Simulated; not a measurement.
# W16C: geometry relaxation (part 1 of 3)

The run: geometry relaxation of W16C (slab, 17 atoms in the cell). Method and program: DFT PBE, scalar-relativistic, plane waves, PAW, PAW set soft_1, no spin polarisation.

The structure derives from an entry of the Crystallography Open Database. The input holds or restrains some coordinates. Forces given for the steps count only the free coordinates.

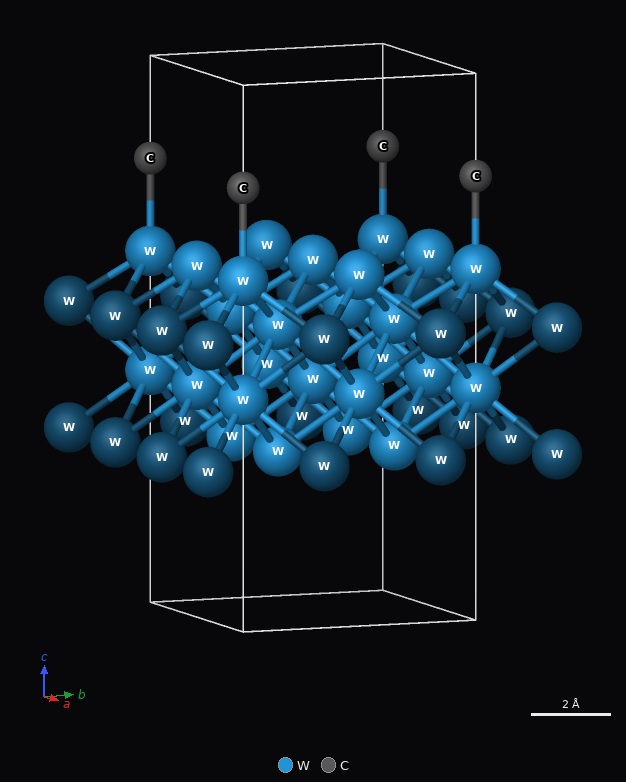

The structure as given in the input (ball-and-stick view of the cell of the calculation, with the vacuum cut short, seen slightly off an axis; neighbours outside the cell are drawn fainter). An atom can appear more than once, as a periodic image. Near neighbours in the periodic cell (some may lie outside the picture): W has 4 W at 2.65 to 2.76 Å; W has 8 W at 2.65 to 2.80 Å; W has 1 C at 2.38 Å and 4 W at 2.65 Å; C has 1 W at 2.38 Å.

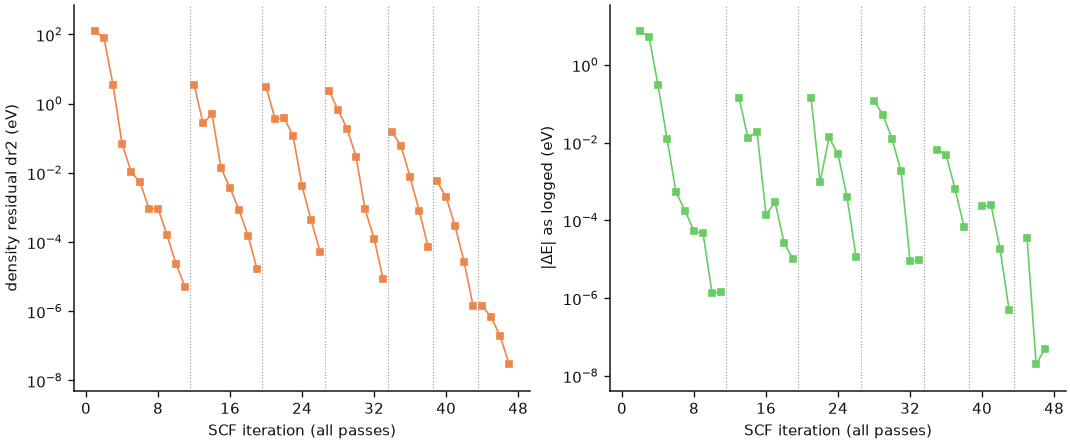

Convergence of the self-consistent field: density residual dr2 and size of the energy change against the SCF iteration. The dotted lines part the SCF passes of the relaxation: geometry steps, rejected trials and re-solves on a re-selected basis. The 7 passes take 4 to 11 iterations each, 47 in all.

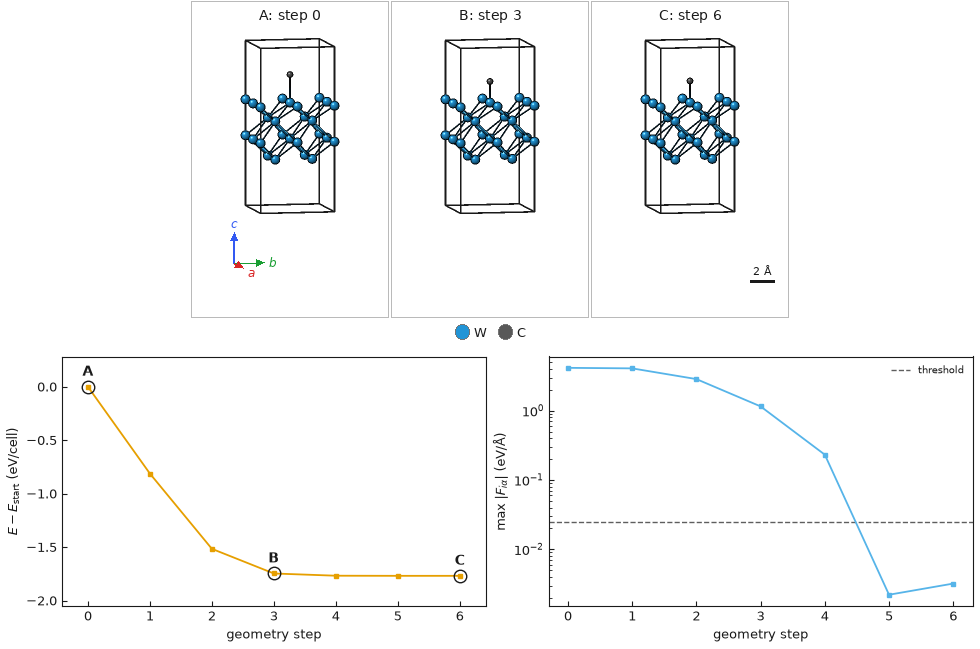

Frames of the restrained relaxation (ball-and-stick view of the cell of the calculation, with the vacuum cut short (origin shifted), seen slightly off an axis) above the curves, on which the letters mark them (the first geometry is step 0 here and step 1 in the log).

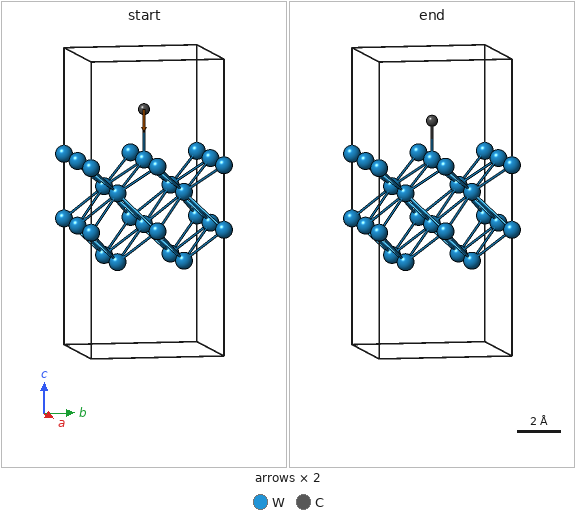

Before (left) and after (right) the restrained relaxation, at one scale (ball-and-stick view of the cell of the calculation, with the vacuum cut short (origin shifted), seen slightly off an axis). The orange arrows give the displacements, magnified 2 times. The largest move is that of C17, 0.55 Å. W stays in place. The cell stays as it was. Distances before and after: W13–C17 2.380 → 1.834 Å. Over 6 geometry steps the energy falls by 1.768 eV per cell of the calculation. The largest force component goes from 4.1 to 0.0032 eV/Å. (Atoms are counted from 1 in the order of the input.)

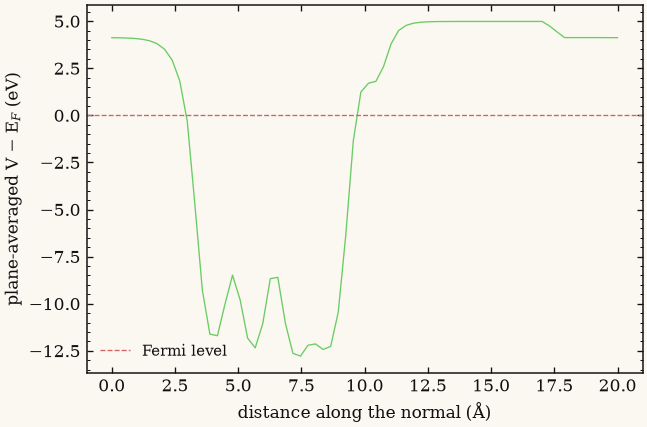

Plane average of the electrostatic potential energy of an electron across the cell, from the Fermi level. The vacuum level lies 4.99 eV above the Fermi level on the upper side and 4.13 eV on the lower.

The input and output of the run follow.

The input
```yaml
crystal:
  lattice:
    - [6.3673983413, 0.0, 0.0]
    - [0.0, 6.3673983413, 0.0]
    - [0.0, 0.0, 20.1425775435]
  atoms:
    - { symbol: W, position: [0.25, 0.25, 0.1985843168] }
    - { symbol: W, position: [0.25, 0.75, 0.1985843168] }
    - { symbol: W, position: [0.75, 0.25, 0.1985843168] }
    - { symbol: W, position: [0.75, 0.75, 0.1985843168] }
    - { symbol: W, position: [0.0, 0.0, 0.2776134074] }
    - { symbol: W, position: [0.0, 0.5, 0.2776134074] }
    - { symbol: W, position: [0.5, 0.0, 0.2776134074] }
    - { symbol: W, position: [0.5, 0.5, 0.2776134074] }
    - { symbol: W, position: [0.25, 0.25, 0.3599451791] }
    - { symbol: W, position: [0.25, 0.75, 0.3599451791] }
    - { symbol: W, position: [0.75, 0.25, 0.3599451791] }
    - { symbol: W, position: [0.75, 0.75, 0.3599451791] }
    - { symbol: W, position: [0.0, 0.0, 0.4290700892] }
    - { symbol: W, position: [0.0, 0.5, 0.4290700892] }
    - { symbol: W, position: [0.5, 0.0, 0.4290700892] }
    - { symbol: W, position: [0.5, 0.5, 0.4290700892] }
    - { symbol: C, position: [0.0, 0.0, 0.5472277577] }
basis:
  ecutwfc: 420
kpoints:
  mp_grid: { grid: [4, 4, 1] }
hamiltonian:
  xc: pbe
  pseudopotentials: { kind: paw, paw: { folder: soft_1 } }
scf:
  occupations: { method: gaussian, width: 0.1 }
output:
  forces: true
  eigenvalues: true
relax:
  adjacent_minimum: "off"
  f_tol: 0.025
  max_steps: 16
  constraints:
    - { sites: [0, 1, 2, 3, 4, 5, 6, 7, 8, 9, 10, 11, 12, 13, 14, 15] }
    - { sites: [16], fix: xy }
efield:
  axis: 3
  dipole_correction: true
  ramp_width: 0.04
```

Launch command:
```bash
dft run input.yaml --threads 4 --pin off --max-ram 12288MiB --backend cpu --events-out ev --progress --plain --runs-dir out
```

Log
```
Engine: dft, aarch64-unknown-linux-gnu
Pseudopotentials: kind: paw
Pseudopotential: W, paw, valence charge 14, recommended cutoff 420 eV (normal), [file]
Pseudopotential: C, paw, valence charge 4, recommended cutoff 420 eV (normal), [file]
Functional definition: PBE
  parameter kappa = 0.804
  parameter beta = 0.06672455060314922
  exchange = pbe_x(kappa = kappa, mu = beta*pi^2/3)
  correlation = pbe_c(beta = beta)
Crystal: 17 atoms, lattice volume = 816.656 Å³
Basis set: ecut = 420 eV, 15975 PW (Γ), exchange–correlation on 90×90×270 points (8 copies of the dense FFT grid, shifted against one another)
Bands: 137, of which v1, the nominal top of the filled ones, is band 114 counted from 1 (113 counted from 0)
Symmetry: 8 space group operations
Space group: P4mm (ITA 99), of the structure as read, at distance tolerance 9.3e-5 Å
k-points: 6 of 16
Non-local potential: W, projectors of the file, l = 0: 3, l = 1: 2, l = 2: 2, l = 3: 1
Non-local potential: C, projectors of the file, l = 0: 2, l = 1: 2, l = 2: 1
PAW form: soft (Blöchl's): semilocal exchange-correlation on the pseudo side does not see the compensation charge
PAW one-centre angular grid: W, 590 points (default); XC on 64 Gauss nodes
PAW one-centre angular grid: C, 110 points (default); XC on 64 Gauss nodes
Initial density: superposition of atomic densities (neutral atoms: chi_scale 0, normalization atom)
Initial wavefunctions: pseudopotential atomic-orbital guess
Functional: x = pbe(κ = 0.804, μ = 0.2195149727645171), c = pbe(β = 0.06672455060314922)
SCF iter   1: F=—  HF=-166412.529658 eV  |F-HF|=—  |Δ(HF+E_count)|=         —  Δρ=4.86e-2  dr2=1.22e2  ethr=3.10e-3  p=-0.000 e·Å  D=-2.75e-7 V/Å  ΔV_dip=0.00 eV  dr2_dipole=1.13e1  V_vac-E_F(+/−)=6.86/6.86 eV  ⟨swp⟩=9.2  Hψ=3997  notcnv=0
efield: sawtooth ramp at fractional position 0.8529 (placed from the atoms, in the widest stretch of the axis that holds none; the zero of the levels goes with the place), width 0.0400; the density the first Hamiltonian is built on has a dipole p = -0.000 e·Å; the dipole correction subtracts the counter field D = -2.75e-7 V/Å, which shifts the + side's vacuum level by +0.00 eV against the − side's; the planar-averaged density in the ramp window peaks in size at 1.7e-6 e/Å³
preconditioner: auto → LDOS  [metal: Δε(μ)=0.027 eV  Ē_g=4.708 eV  σ=0.100 eV  W_gap=0.15  n_scr=138 (ndim 8)  ℏωp=13.0 eV  f_vac=0.548  D(μ)=19.70/eV (n_scr^D=112)  β→1.0]
SCF iter   2: F=—  HF=-166405.313050 eV  |F-HF|=—  |Δ(HF+E_count)|=    7.22e0  Δρ=3.73e-2  dr2=7.69e1  ethr=3.10e-3  p=-0.648 e·Å  D=-1.44e-1 V/Å  ΔV_dip=2.89 eV  dr2_dipole=7.19e0  V_vac-E_F(+/−)=5.51/2.61 eV  ⟨swp⟩=5.0  Hψ=2060  notcnv=0  defer=83
SCF iter   3: F=—  HF=-166399.980994 eV  |F-HF|=—  |Δ(HF+E_count)|=    5.33e0  Δρ=7.67e-3  dr2=3.44e0  ethr=3.10e-3  p=-0.279 e·Å  D=-6.17e-2 V/Å  ΔV_dip=1.24 eV  dr2_dipole=6.45e-2  V_vac-E_F(+/−)=5.95/4.71 eV  ⟨swp⟩=4.2  Hψ=1850  notcnv=0  defer=68
SCF iter   4: F=—  HF=-166399.677830 eV  |F-HF|=—  |Δ(HF+E_count)|=   3.03e-1  Δρ=1.99e-3  dr2=6.89e-2  ethr=1.51e-3  p=-0.319 e·Å  D=-7.07e-2 V/Å  ΔV_dip=1.42 eV  dr2_dipole=4.62e-3  V_vac-E_F(+/−)=5.67/4.24 eV  ⟨swp⟩=2.5  Hψ=1084  notcnv=0  defer=74
SCF iter   5: F=—  HF=-166399.665195 eV  |F-HF|=—  |Δ(HF+E_count)|=   1.26e-2  Δρ=8.47e-4  dr2=1.08e-2  ethr=3.02e-5  p=-0.306 e·Å  D=-6.77e-2 V/Å  ΔV_dip=1.36 eV  dr2_dipole=3.58e-4  V_vac-E_F(+/−)=5.52/4.15 eV  ⟨swp⟩=3.0  Hψ=1518  notcnv=0  defer=74
SCF iter   6: F=—  HF=-166399.664669 eV  |F-HF|=—  |Δ(HF+E_count)|=   5.26e-4  Δρ=4.23e-4  dr2=5.29e-3  ethr=4.72e-6  p=-0.291 e·Å  D=-6.46e-2 V/Å  ΔV_dip=1.30 eV  dr2_dipole=7.96e-4  V_vac-E_F(+/−)=5.46/4.16 eV  ⟨swp⟩=2.2  Hψ=1336  notcnv=0  defer=74
SCF iter   7: F=—  HF=-166399.664493 eV  |F-HF|=—  |Δ(HF+E_count)|=   1.77e-4  Δρ=2.07e-4  dr2=9.23e-4  ethr=2.32e-6  p=-0.285 e·Å  D=-6.31e-2 V/Å  ΔV_dip=1.27 eV  dr2_dipole=5.74e-5  V_vac-E_F(+/−)=5.43/4.16 eV  ⟨swp⟩=2.0  Hψ=1064  notcnv=0  defer=74
SCF iter   8: F=—  HF=-166399.664545 eV  |F-HF|=—  |Δ(HF+E_count)|=   5.24e-5  Δρ=1.75e-4  dr2=9.20e-4  ethr=4.05e-7  p=-0.279 e·Å  D=-6.17e-2 V/Å  ΔV_dip=1.24 eV  dr2_dipole=1.46e-4  V_vac-E_F(+/−)=5.40/4.16 eV  ⟨swp⟩=2.3  Hψ=1084  notcnv=0  defer=74
SCF iter   9: F=—  HF=-166399.664499 eV  |F-HF|=—  |Δ(HF+E_count)|=   4.66e-5  Δρ=7.03e-5  dr2=1.57e-4  ethr=4.03e-7  p=-0.276 e·Å  D=-6.12e-2 V/Å  ΔV_dip=1.23 eV  dr2_dipole=1.09e-5  V_vac-E_F(+/−)=5.39/4.16 eV  ⟨swp⟩=2.0  Hψ=966  notcnv=0  defer=74
SCF iter  10: F=—  HF=-166399.664497 eV  |F-HF|=—  |Δ(HF+E_count)|=   1.37e-6  Δρ=2.96e-5  dr2=2.30e-5  ethr=6.91e-8  p=-0.275 e·Å  D=-6.10e-2 V/Å  ΔV_dip=1.23 eV  dr2_dipole=1.08e-6  V_vac-E_F(+/−)=5.39/4.16 eV  ⟨swp⟩=2.0  Hψ=918  notcnv=0  defer=74
SCF iter  11: F=-166399.664494 eV  HF=-166399.664499 eV  |F-HF|=4.33e-6  |Δ(HF+E_count)|=   1.43e-6  Δρ=1.44e-5  dr2=5.11e-6  ethr=6.85e-9  p=-0.275 e·Å  D=-6.10e-2 V/Å  ΔV_dip=1.23 eV  dr2_dipole=7.71e-7  V_vac-E_F(+/−)=5.39/4.16 eV  ⟨swp⟩=17.8  Hψ=4019  notcnv=0
WARN: efield: at this solve's end the planar-averaged density reaches 1.22e-5 e/Å³ inside the ramp window [0.8033, 0.9426] (bound 1e-5 e/Å³); the window's nearer edge stands 5.16 Å from this solve's nearest atom along the axis. Its work functions, free energy, forces, stress, dipole, levels and responses can be off, and this figure does not tell by how much. A short vacuum, a low `basis.ecutwfc` or `basis.ecutrho_ratio` and negative occupations (`scf.occupations.method`) can put density there. See the manual's quickstart, § The vacuum guard
SCF 1 converged in 11 iterations: F = -166399.664494 eV  dr2 = 5.11e-6
  greatest PAW one-centre occupation: 0.999 electrons in one spin orbital (limit 2), on the W atom at site 11 (counted from 0), in its partial waves of l = 0
relax step   1: F+E_penalty+E_count = -166399.66449442 eV  Δ(F+E_penalty+E_count) = +0.000e0 eV  max|allowed force component| = 4.144e0 eV/Å  Δτ_max = 0.0000 Å  (11 SCF iters, dr2 threshold 1.56e-5 eV, accepted)
Initial density: handed on by an earlier stage of this run
Initial wavefunctions: those handed on with the density
iter 1 solved again at ethr=1.50e-3 eV; its pass at ethr=3.10e-3 eV (dr2=3.42e0 eV) is discarded
```

Run time: a run of the PBE relaxation behind this (17 atoms in its input) took 2.2 min (wall time) on 4 threads of Arm Neoverse V1, with a peak memory of 2.2 GiB. The host was shared, and the program was a development build.
